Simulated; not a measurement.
# Atomic motion in the optical modes of HgS

HgS in the trigonal space group P3₂21; a = 4.140 Å and c = 9.409 Å. Drawn are three of the zone-centre modes. The arrows give direction and relative size of each atom's displacement. Modes computed with PBEsol by linear response (a plane-wave cutoff of 420 eV and 9 × 9 × 4 k-points), at the computed lattice constants.

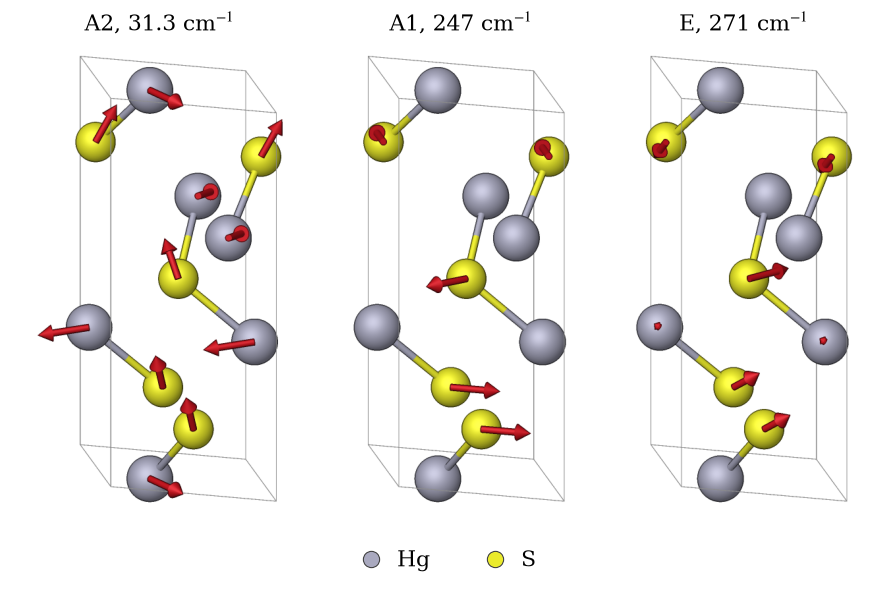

The A2 mode at 31.3 cm⁻¹: Hg has 90 % of the kinetic energy. It absorbs infrared light. The A1 mode at 247 cm⁻¹: S has 99 % of the kinetic energy. It absorbs no infrared light. The E mode at 271 cm⁻¹ is twofold, so the motion can also point elsewhere; in it S has 90 % of the kinetic energy. It absorbs infrared light. For polar vibrations these are the transverse frequencies; the longitudinal partner, which the crystal's own electric field lifts, lies higher.

Its chains are held together partly by dispersion forces, which PBEsol leaves out, so the cell and its soft modes are uncertain.

Run time: 2.7 min on 8 threads of Arm Neoverse V2, shared host (DFPT phonons, PBEsol, HgS, 6 atoms, k-mesh 9×9×4, cutoff 420 eV).
